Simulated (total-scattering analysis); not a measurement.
# Disordered Co₄₀Cr₂₄Fe₁₈Ni₁₇: structure factor

Disordered Co₄₀Cr₂₄Fe₁₈Ni₁₇ at 1190 K, in a periodic box of 400 atoms; classical molecular dynamics, 2NN MEAM potential (Wang, Kwon, Kim and Lee, npj Comput. Mater. 9, 60 (2023)). The density is 7.70 g/cm³. All curves are averages over 8.0 ps. How it was made: 400 atoms placed at random at 7.26 g/cm³, melted at 2940 K for 8 ps, cooled at 200 K/ps.

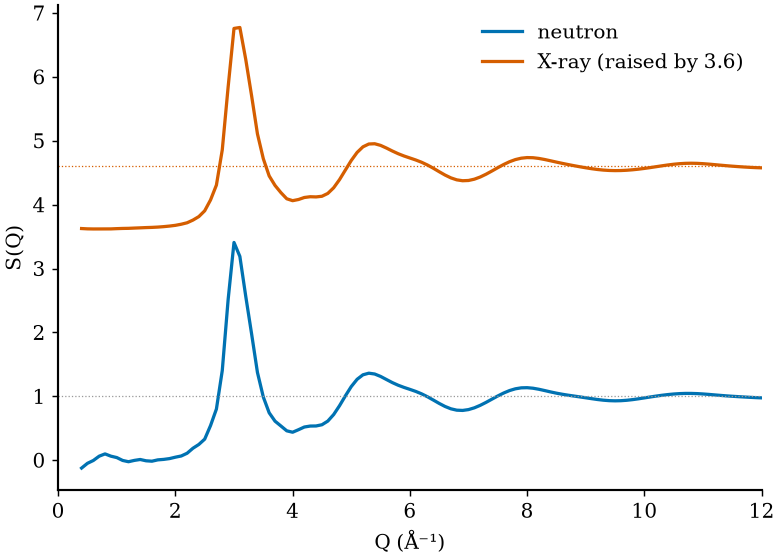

The X-ray curve is highest at Q = 3.05 Å⁻¹ (S ≈ 3.3), the neutron curve at 3.03 Å⁻¹ (S ≈ 3.5). The two differ because they weigh the pairs of atoms differently: Co–Co counts for 17 % with X-rays (at Q = 0, by the numbers of electrons) and 3 % with neutrons, Fe–Ni for 7 % and 21 %.

| pair (the largest shares) | share for X-rays at Q = 0 (%) | share for neutrons (%) |
| --- | --- | --- |
| Fe–Ni | 6.5 | 20.9 |
| Cr–Co | 18.6 | 6.2 |
| Co–Co | 17.1 | 3.5 |
| Fe–Co | 15.2 | 12.2 |
| Co–Ni | 14.8 | 12.0 |
| Cr–Fe | 8.2 | 10.8 |

Cost of the run (LAMMPS, dynamics of 31179 steps in all, Cr98Fe74Co161Ni67, 400 atoms): 4.7 min of wall time on 1 thread of Intel Xeon Platinum 8259CL at 2.50GHz (Skylake/Cascade Lake), shared host.
